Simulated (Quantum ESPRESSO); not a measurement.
# Holding the magnetic moment of Mn₃ZnC

Mn₃ZnC (space group Pm3̄m, No. 221); a = 3.876 Å. The total spin moment was held at a series of values (the cell holds 5 atoms), computed with PBE in Quantum ESPRESSO (a plane-wave cutoff of 544 eV and 8 × 8 × 8 k-points). The second plot shows the slope dE/dM, which is the magnetic field needed to hold each moment (1 meV/μB is 17.3 T). Energies count from the state without a moment.

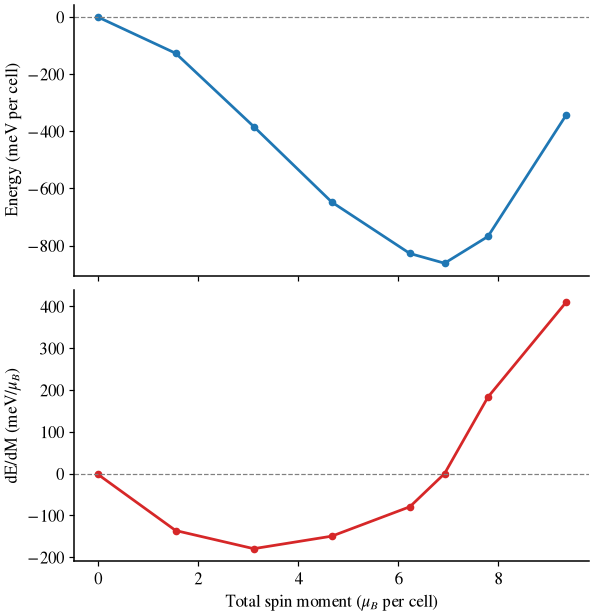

The curve falls from the start: without spin the crystal is unstable towards a moment, as by Stoner's criterion. A run with a free moment settles at 6.93 μB per cell, where the slope vanishes. The lowest point of the curve is 862 meV below the state without spin. Holding 9.35 μB would take about 7100 T, far more than any laboratory magnet gives. Antiferromagnetic orders need runs of their own, so this doesn't tell whether one of them lies lower. The cell is a computed one from the Materials Project, not a measured one.

Wall times in the study that this comes from, which may hold more runs than are used here (Quantum ESPRESSO, whole script, PBE, spin-polarised, Mn3ZnC, 5 atoms, k-mesh 8×8×8, cutoff 544.2 eV): 8 runs, 70 to 86 s each, on 2 MPI ranks of Arm Neoverse V1, shared host.

[This study's Quantum ESPRESSO runs used version 7.5.]
